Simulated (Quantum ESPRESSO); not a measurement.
# Bands of WS₂ along high-symmetry lines

Tungstenite (WS₂), trigonal, space group R3m (No. 160), with a = 3.158 Å and c = 18.490 Å. The plot shows bands calculated in Quantum ESPRESSO with the PBEsol functional (a plane-wave cutoff of 844 eV). Dots are the computed points. Zero is the top of the valence band.

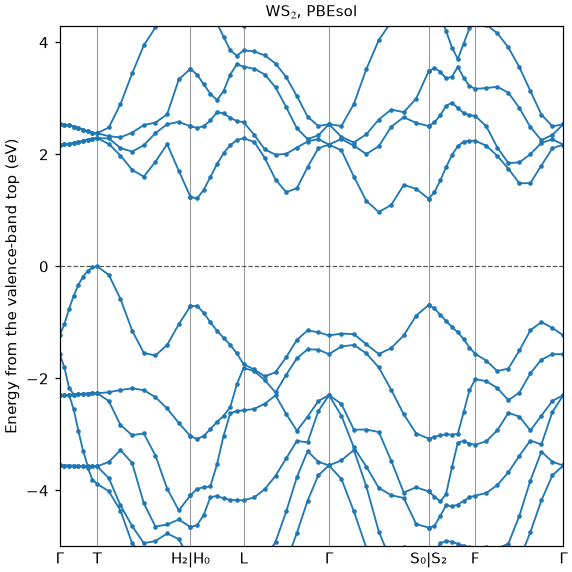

## Read from the plot

1. Where on the path is the highest filled state?
2. Where is the bottom of the conduction band?
3. Is the gap on this path direct, and how large is it?

## Answers

1. At T.
2. Between Γ and S₀ (about 50 % of the way from Γ).
3. Indirect, 0.97 eV; the smallest vertical gap is 1.90 eV.

Gaps from PBEsol tend to fall short of measured ones, often by a third or more. Spin–orbit coupling is left out; with W in the crystal it would split and shift some of these bands, gaps included.

Measured cost of this study's runs, whether or not they are used above (Quantum ESPRESSO's pw.x, PBEsol, WS2, 3 atoms, cutoff 62 Ry), all on 4 MPI ranks of Arm Neoverse V2, shared host:

| run | k-mesh | wall time |
| --- | --- | --- |
| SCF | 8×8×8 | 39 s |
| bands at fixed density | – | 12 s |

Each time is that of one step. Some steps read the files of earlier runs, which need not all be listed here.

[This study's Quantum ESPRESSO runs used version 7.5.]
